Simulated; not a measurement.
# How the field shapes the ⁶⁷Zn line of ZnF₂

ZnF₂ in the orthorhombic space group Pbcn. The field gradients at the nuclei come from a PBEsol calculation by the program. ⁶⁷Zn has spin 5/2. Drawn is its central transition under fast spinning, to second order in the quadrupolar coupling, with 2.3 ppm of broadening; dotted lines mark the isotropic shift.

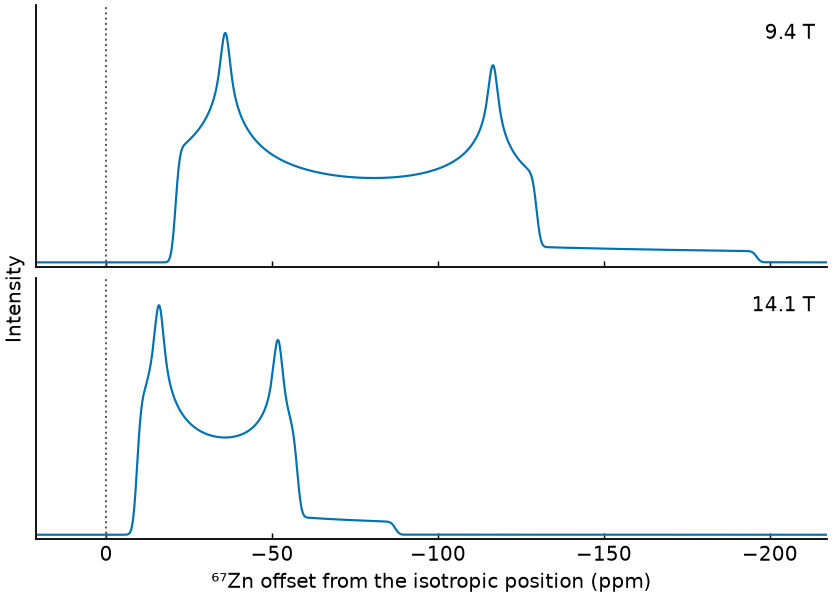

| site | neighbours | atoms in the computed cell | C_Q (MHz) | η |
| --- | --- | --- | --- | --- |
| Zn | six F at 1.99 to 2.08 Å | 4 | 2.86 | 0.13 |

One site gives one such line: its steps and horns come from crystallites in all orientations, not from several sites. The second-order effect pulls the line to the right of its isotropic position, the centre of gravity of Zn by 78.6 ppm at 9.4 T and by 35.0 ppm at 14.1 T. In ppm it falls with the square of the field, so the width shrinks by the same factor, 2.2. NMR of ZnF₂ has been measured on another structure (P4₂/mnm).

Measured cost: 3.2 s on 4 threads of Arm Neoverse V2, shared host (SCF and fields at the nuclei, PBEsol, ZnF2, 12 atoms, k-mesh 5×4×5, cutoff 420 eV).
